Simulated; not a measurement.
# Na2W4O13 (P-1): the host for defect calculations, part 3 of 4

Aim: the runs on the perfect crystal Na2W4O13 (P-1) that a defect calculation needs first.

Plane-wave PAW DFT, LDA; relaxation of the host's cell and atoms; PAW set soft_1 (the session's first sound run).

So far. Step 3 (Dielectric tensors of the host): The principal values of the electronic dielectric tensor are 3.57, 4.49 and 5.32. The principal values of the static dielectric tensor are 7.80, 19.49 and 22.38.

**6. Defect free supercell relaxed from its symmetric sites**

This cell, the one that will hold the defects, is built from the relaxed host. Its coarser k-points can move the atoms a little, so it is relaxed from the symmetric sites, as the reference for the test of stability.

This step: plane-wave PAW DFT, LDA; relaxation of the defect-free supercell from its symmetric sites; PAW set soft_1.

Input file pristine.symmetric/input.yaml:

```yaml
crystal:
  lattice:
    - [7.6105416455, -0.0008063145, 0.0122661818]
    - [-0.0592736405, 8.2103038243, 0.0514398417]
    - [-1.8703239681, -0.7811570503, 8.0372517042]
  atoms:
    - { symbol: Na, position: [0.3537816362, 0.683722259, 0.4236094478] }
    - { symbol: Na, position: [0.1462183638, 0.316277741, 0.5763905522] }
    - { symbol: W, position: [0.4788412725, 0.6346648601, 0.8236638129] }
    - { symbol: W, position: [0.0211587275, 0.3653351399, 0.1763361871] }
    - { symbol: W, position: [0.4283541347, 0.0273784555, 0.8025775284] }
    - { symbol: W, position: [0.0716458653, 0.9726215445, 0.1974224716] }
    - { symbol: O, position: [0.4985602978, 0.8450861935, 0.9934489807] }
    - { symbol: O, position: [0.3043190785, 0.9866224379, 0.1870884003] }
    - { symbol: O, position: [0.218328229, 0.6458699148, 0.8410781605] }
    - { symbol: O, position: [0.281671771, 0.3541300852, 0.1589218395] }
    - { symbol: O, position: [0.0, 0.5, 0.0] }
    - { symbol: O, position: [0.4176145518, 0.4930302142, 0.6497791789] }
    - { symbol: O, position: [0.0823854482, 0.5069697858, 0.3502208211] }
    - { symbol: O, position: [0.4109562141, 0.1630689889, 0.6509010478] }
    - { symbol: O, position: [0.0772719784, 0.1846848214, 0.3129255616] }
    - { symbol: O, position: [0.1956809215, 0.0133775621, 0.8129115997] }
    - { symbol: O, position: [0.0014397022, 0.1549138065, 0.0065510193] }
    - { symbol: O, position: [0.0890437859, 0.8369310111, 0.3490989522] }
    - { symbol: O, position: [0.4227280216, 0.8153151786, 0.6870744384] }
    - { symbol: Na, position: [0.8537816362, 0.683722259, 0.4236094478] }
    - { symbol: Na, position: [0.6462183638, 0.316277741, 0.5763905522] }
    - { symbol: W, position: [0.9788412725, 0.6346648601, 0.8236638129] }
    - { symbol: W, position: [0.5211587275, 0.3653351399, 0.1763361871] }
    - { symbol: W, position: [0.9283541347, 0.0273784555, 0.8025775284] }
    - { symbol: W, position: [0.5716458653, 0.9726215445, 0.1974224716] }
    - { symbol: O, position: [0.9985602978, 0.8450861935, 0.9934489807] }
    - { symbol: O, position: [0.8043190785, 0.9866224379, 0.1870884003] }
    - { symbol: O, position: [0.718328229, 0.6458699148, 0.8410781605] }
    - { symbol: O, position: [0.781671771, 0.3541300852, 0.1589218395] }
    - { symbol: O, position: [0.5, 0.5, 0.0] }
    - { symbol: O, position: [0.9176145518, 0.4930302142, 0.6497791789] }
    - { symbol: O, position: [0.5823854482, 0.5069697858, 0.3502208211] }
    - { symbol: O, position: [0.9109562141, 0.1630689889, 0.6509010478] }
    - { symbol: O, position: [0.5772719784, 0.1846848214, 0.3129255616] }
    - { symbol: O, position: [0.6956809215, 0.0133775621, 0.8129115997] }
    - { symbol: O, position: [0.5014397022, 0.1549138065, 0.0065510193] }
    - { symbol: O, position: [0.5890437859, 0.8369310111, 0.3490989522] }
    - { symbol: O, position: [0.9227280216, 0.8153151786, 0.6870744384] }
basis:
  ecutwfc: 420
  xc_grid: 2
hamiltonian:
  xc: lda
  pseudopotentials: { kind: paw, paw: { folder: soft_1 }, xc_functional: pbe }
kpoints:
  mp_grid: { grid: [1, 1, 1] }
scf:
  occupations: { method: fermi_dirac, width: 0.01 }
  max_iter: 80
output:
  forces: true
relax:
  f_tol: 0.01
  max_steps: 60
  escape_saddle: false
checkpoint:
  write: "../pristine.symmetric.run"
  compress: false
  write_wavefunctions: false
  write_every: 100000
```

Command:

```bash
$ dft run input.yaml --threads 4 --pin off --max-ram 15073MiB --backend cpu --events-out ev --progress --plain --runs-dir out
```

Numbers of over 12 decimals in the logs are rounded to 6 here.

What it wrote:

```text
[...]
Crystal: 38 atoms, lattice volume = 502.701 Å³
Basis set: ecut = 420 eV, 9833 PW (Γ), exchange–correlation on 108×120×120 points (8 copies of the dense FFT grid, shifted against one another)
Bands: 190, of which v1, the nominal top of the filled ones, is band 152 counted from 1 (151 counted from 0)
Symmetry: 4 space group operations
[...]
k-points: 1
[...]
SCF iter   1: F=—  HF=-101388.746361 eV  |F-HF|=—  |Δ(HF+E_count)|=         —  Δρ=1.16e-1  dr2=9.54e1  ethr=3.10e-3  ⟨swp⟩=6.0  Hψ=645  notcnv=0  defer=20
[...]
SCF iter  12: F=-101364.836626 eV  HF=-101364.836626 eV  |F-HF|=5.72e-7  |Δ(HF+E_count)|=   1.74e-6  Δρ=1.51e-5  dr2=1.30e-6  ethr=8.22e-10  ⟨swp⟩=3.0  Hψ=490  notcnv=0
SCF 1 converged in 12 iterations: F = -101364.836626 eV  dr2 = 1.30e-6
[...]
relax step   1: F+E_penalty+E_count = -101364.83662590 eV  Δ(F+E_penalty+E_count) = +0.000e0 eV  max|allowed force component| = 1.001e0 eV/Å  Δτ_max = 0.0000 Å  (12 SCF iters, dr2 threshold 2.50e-6 eV, accepted)
[...]
relax step   2: F+E_penalty+E_count = -101365.34323574 eV  Δ(F+E_penalty+E_count) = -5.066e-1 eV  max|allowed force component| = 7.907e-1 eV/Å  Δτ_max = 0.0835 Å  (6 SCF iters, dr2 threshold 6.26e-5 eV, accepted)
relax step   3: F+E_penalty+E_count = -101364.95247282 eV  Δ(F+E_penalty+E_count) = +3.908e-1 eV  max|allowed force component| = 1.853e0 eV/Å  Δτ_max = 0.1950 Å  (8 SCF iters, dr2 threshold 3.91e-5 eV, rejected (line search))
relax step   4: F+E_penalty+E_count = -101365.64142276 eV  Δ(F+E_penalty+E_count) = -2.982e-1 eV  max|allowed force component| = 5.588e-1 eV/Å  Δτ_max = 0.0764 Å  (10 SCF iters, accepted)
relax step   5: F+E_penalty+E_count = -101365.69128500 eV  Δ(F+E_penalty+E_count) = -4.986e-2 eV  max|allowed force component| = 3.044e-1 eV/Å  Δτ_max = 0.0365 Å  (6 SCF iters, dr2 threshold 1.00e-4 eV, accepted)
relax step   6: F+E_penalty+E_count = -101365.69298788 eV  Δ(F+E_penalty+E_count) = -1.703e-3 eV  max|allowed force component| = 3.808e-1 eV/Å  Δτ_max = 0.0186 Å  (6 SCF iters, dr2 threshold 2.75e-5 eV, accepted)
relax step   7: F+E_penalty+E_count = -101365.70277864 eV  Δ(F+E_penalty+E_count) = -9.791e-3 eV  max|allowed force component| = 9.499e-2 eV/Å  Δτ_max = 0.0190 Å  (6 SCF iters, dr2 threshold 4.30e-5 eV, accepted)
relax step   8: F+E_penalty+E_count = -101365.70568092 eV  Δ(F+E_penalty+E_count) = -2.902e-3 eV  max|allowed force component| = 3.342e-2 eV/Å  Δτ_max = 0.0083 Å  (7 SCF iters, dr2 threshold 5.64e-7 eV, accepted)
relax step   9: F+E_penalty+E_count = -101365.70621604 eV  Δ(F+E_penalty+E_count) = -5.351e-4 eV  max|allowed force component| = 1.412e-2 eV/Å  Δτ_max = 0.0041 Å  (7 SCF iters, accepted)
SCF iter   1: F=—  HF=-101365.706087 eV  |F-HF|=—  |Δ(HF+E_count)|=         —  Δρ=3.31e-4  dr2=3.95e-4  ethr=1.09e-6  ⟨swp⟩=2.0  Hψ=320  notcnv=0  defer=33
[...]
SCF iter   6: F=-101365.706392 eV  HF=-101365.706392 eV  |F-HF|=3.01e-8  |Δ(HF+E_count)|=   2.19e-7  Δρ=3.17e-6  dr2=6.94e-8  ethr=3.29e-11  ⟨swp⟩=3.0  Hψ=655  notcnv=0
SCF 10 converged in 6 iterations: F = -101365.706392 eV  dr2 = 6.94e-8
relax step  10: F+E_penalty+E_count = -101365.70639195 eV  Δ(F+E_penalty+E_count) = -1.759e-4 eV  max|allowed force component| = 5.420e-3 eV/Å  Δτ_max = 0.0034 Å  (6 SCF iters, accepted)
SCF converged after 6 iterations
Free energy (F): -101365.706392 eV
[...]
Internal energy: -101365.706392 eV  (E = F + TS)
E sigma→0 (E₀):  -101365.706392 eV
Fermi energy:    6.762579 eV
[...]
--- Forces (eV/Å), atoms counted from 1 ---
  atom   1  Na    -0.00098246     0.00044087     0.00077806
  atom   2  Na     0.00098246    -0.00044087    -0.00077806
  atom   3  W      0.00407510     0.00348561    -0.00203294
  atom   4  W     -0.00407510    -0.00348561     0.00203294
  atom   5  W      0.00541978    -0.00065401    -0.00263604
  atom   6  W     -0.00541978     0.00065401     0.00263604
  atom   7  O      0.00032109     0.00047115    -0.00147081
  atom   8  O      0.00513006     0.00116441     0.00029109
  atom   9  O     -0.00146531    -0.00110851     0.00113914
  atom  10  O      0.00146531     0.00110851    -0.00113914
  atom  11  O      0.00000000     0.00000000     0.00000000
  atom  12  O     -0.00159443    -0.00151576    -0.00376980
  atom  13  O      0.00159443     0.00151576     0.00376980
  atom  14  O      0.00027239     0.00189732     0.00184255
  atom  15  O      0.00002355     0.00304172    -0.00099619
  atom  16  O     -0.00513006    -0.00116441    -0.00029109
  atom  17  O     -0.00032109    -0.00047115     0.00147081
  atom  18  O     -0.00027239    -0.00189732    -0.00184255
  atom  19  O     -0.00002355    -0.00304172     0.00099619
  atom  20  Na    -0.00098246     0.00044087     0.00077806
  atom  21  Na     0.00098246    -0.00044087    -0.00077806
  atom  22  W      0.00407510     0.00348561    -0.00203294
  atom  23  W     -0.00407510    -0.00348561     0.00203294
  atom  24  W      0.00541978    -0.00065401    -0.00263604
  atom  25  W     -0.00541978     0.00065401     0.00263604
  atom  26  O      0.00032109     0.00047115    -0.00147081
  atom  27  O      0.00513006     0.00116441     0.00029109
  atom  28  O     -0.00146531    -0.00110851     0.00113914
  atom  29  O      0.00146531     0.00110851    -0.00113914
  atom  30  O     -0.00000000     0.00000000     0.00000000
  atom  31  O     -0.00159443    -0.00151576    -0.00376980
  atom  32  O      0.00159443     0.00151576     0.00376980
  atom  33  O      0.00027239     0.00189732     0.00184255
  atom  34  O      0.00002355     0.00304172    -0.00099619
  atom  35  O     -0.00513006    -0.00116441    -0.00029109
  atom  36  O     -0.00032109    -0.00047115     0.00147081
  atom  37  O     -0.00027239    -0.00189732    -0.00184255
  atom  38  O     -0.00002355    -0.00304172     0.00099619
  max |Σ_I F_I| component: 1.77e-18 eV/Å
--- Relaxed structure (10 steps of the walk, 9 accepted, 0 SCFs on fresh bases) ---
  F+E_penalty+E_count = -101365.70639195 eV   max|allowed force component| = 5.420e-3 eV/Å
  atoms:
    - { symbol: Na, position: [0.353945, 0.687990, 0.425753] }
    - { symbol: Na, position: [0.146055, 0.312010, 0.574247] }
    - { symbol: W, position: [0.474721, 0.627618, 0.818084] }
    - { symbol: W, position: [0.025279, 0.372382, 0.181916] }
    - { symbol: W, position: [0.432939, 0.029167, 0.802304] }
    - { symbol: W, position: [0.067061, 0.970833, 0.197696] }
    - { symbol: O, position: [0.500574, 0.842734, 1.003349] }
    - { symbol: O, position: [0.301320, 1.009017, 0.186577] }
    - { symbol: O, position: [0.218779, 0.653529, 0.854187] }
    - { symbol: O, position: [0.281221, 0.346471, 0.145813] }
    - { symbol: O, position: [2.168404344971009e-19, 0.5, -4.336808689942018e-19] }
    - { symbol: O, position: [0.419859, 0.482485, 0.647367] }
    - { symbol: O, position: [0.080141, 0.517515, 0.352633] }
    - { symbol: O, position: [0.407039, 0.157577, 0.644062] }
    - { symbol: O, position: [0.077823, 0.192858, 0.309408] }
    - { symbol: O, position: [0.198680, -0.009017, 0.813423] }
    - { symbol: O, position: [-0.000574, 0.157266, -0.003349] }
    - { symbol: O, position: [0.092961, 0.842423, 0.355938] }
    - { symbol: O, position: [0.422177, 0.807142, 0.690592] }
    - { symbol: Na, position: [0.853945, 0.687990, 0.425753] }
    - { symbol: Na, position: [0.646055, 0.312010, 0.574247] }
    - { symbol: W, position: [0.974721, 0.627618, 0.818084] }
    - { symbol: W, position: [0.525279, 0.372382, 0.181916] }
    - { symbol: W, position: [0.932939, 0.029167, 0.802304] }
    - { symbol: W, position: [0.567061, 0.970833, 0.197696] }
    - { symbol: O, position: [1.000574, 0.842734, 1.003349] }
    - { symbol: O, position: [0.801320, 1.009017, 0.186577] }
    - { symbol: O, position: [0.718779, 0.653529, 0.854187] }
    - { symbol: O, position: [0.781221, 0.346471, 0.145813] }
    - { symbol: O, position: [0.500000, 0.5, -8.673617379884035e-19] }
    - { symbol: O, position: [0.919859, 0.482485, 0.647367] }
    - { symbol: O, position: [0.580141, 0.517515, 0.352633] }
    - { symbol: O, position: [0.907039, 0.157577, 0.644062] }
    - { symbol: O, position: [0.577823, 0.192858, 0.309408] }
    - { symbol: O, position: [0.698680, -0.009017, 0.813423] }
    - { symbol: O, position: [0.499426, 0.157266, -0.003349] }
    - { symbol: O, position: [0.592961, 0.842423, 0.355938] }
    - { symbol: O, position: [0.922177, 0.807142, 0.690592] }
```

Wall time 19 s (4 threads of Arm Neoverse V1, shared host); peak memory 0.59 GiB; 68 s of CPU time.

Step by step:

```
step  energy less that of the first step (eV)  largest force component (eV/Å)
   1                                   0.0000                          1.0011
   2                                  -0.5066                          0.7907
   3                                  -0.1158                          1.8530
   4                                  -0.8048                          0.5588
   5                                  -0.8547                          0.3044
   6                                  -0.8564                          0.3808
   7                                  -0.8662                          0.0950
   8                                  -0.8691                          0.0334
   9                                  -0.8696                          0.0141
  10                                  -0.8698                          0.0054
```

Relaxation step 3 was tried and not accepted.

Forces are held to the 4 operations that the run works with; a distortion that breaks them can't arise in this run.

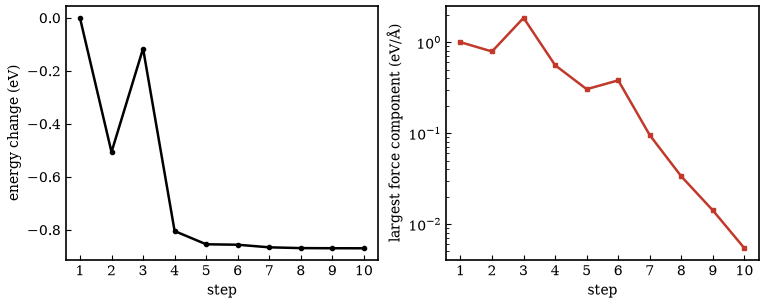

Energy and largest force along the relaxation.

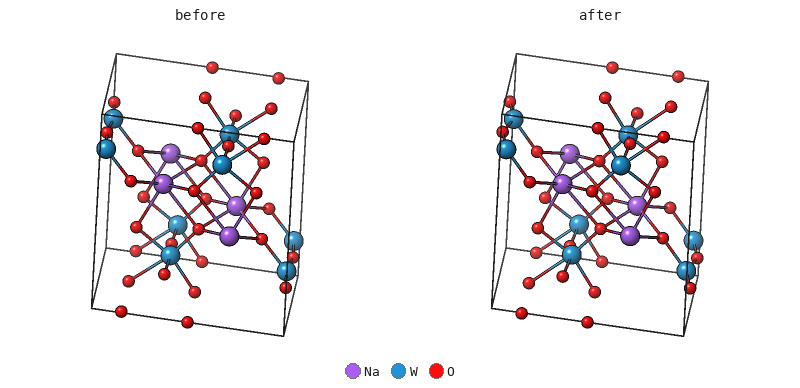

Before and after, at one scale. Bonds to atoms that aren't drawn are left out.

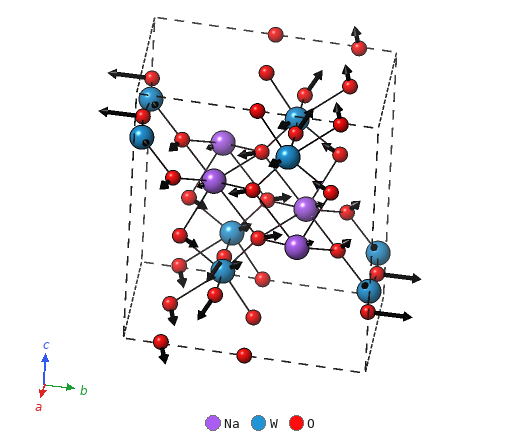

Displacements in the relaxation, exaggerated; the longest in the cell stands for 0.19 Å. Bonds to atoms that aren't drawn are left out. Some periodic images of atoms are drawn too.

The atoms that moved most (Å):

```
atom      dx      dy      dz  length
 O35   0.023  -0.184   0.003   0.186
 O16   0.023  -0.184   0.003   0.186
 O27  -0.023   0.184  -0.003   0.186
  O8  -0.023   0.184  -0.003   0.186
  O9  -0.022   0.053   0.106   0.120
 O10   0.022  -0.053  -0.106   0.120
 O28  -0.022   0.053   0.106   0.120
 O29   0.022  -0.053  -0.106   0.120
```

The relaxed structure:

```xyz
38
Lattice="7.6105 -0.0008 0.0123 -0.0593 8.2103 0.0514 -1.8703 -0.7812 8.0373" Properties=species:S:1:pos:R:3 pbc="T T T"
Na    1.8566    5.3157    3.4616
Na    0.0190    2.1130    4.6332
W     2.0456    4.5135    6.6133
W    -0.1699    2.9152    1.4816
W     1.7926   -0.3876    6.4551
W     0.0831    7.8163    1.6397
O     1.8831    6.1349    8.1137
O     1.8844    8.1384    1.5552
O     0.0287    4.6982    6.9016
O     1.8470    2.7305    1.1932
O    -0.0296    4.1052    0.0257
O     1.9560    3.4553    5.2330
O    -0.0803    3.9734    2.8618
O     1.8838    0.7903    5.1896
O     0.0021    1.3417    2.4977
O    -0.0088   -0.7096    6.5397
O    -0.0074    1.2938   -0.0188
O    -0.0082    6.6384    2.9052
O     1.8735    6.0871    5.5972
Na    5.6619    5.3153    3.4678
Na    3.8243    2.1126    4.6393
W     5.8509    4.5131    6.6194
W     3.6353    2.9148    1.4877
W     5.5979   -0.3880    6.4613
W     3.8883    7.8159    1.6458
O     5.6884    6.1345    8.1198
O     5.6897    8.1379    1.5613
O     3.8340    4.6978    6.9077
O     5.6523    2.7301    1.1993
O     3.7756    4.1047    0.0319
O     5.7612    3.4549    5.2392
O     3.7250    3.9730    2.8679
O     5.6891    0.7899    5.1957
O     3.8074    1.3413    2.5038
O     3.7965   -0.7100    6.5458
O     3.7978    1.2934   -0.0127
O     3.7971    6.6380    2.9114
O     5.6788    6.0867    5.6033
```

The relaxation ends 23 meV an atom lower, with a largest force component of 0.0054 eV/Å.

(Continued in part 4 of 4.)

[Logs are printed without paths, hosts, clocks, repeated set-up lines and the standing remarks that a program may print on its own settings, such as how far it seeks lower states.]

[Hosts, paths, dates, database ids (printed as entryN), source tags and the programs' standing remarks are cut or masked in the printed files.]

[Runs of the host that timed out are not shown.]

[For some hosts the program warned that the k-mesh of the response run may be too coarse for force constants and the static dielectric constant; such warnings are not always shown.]
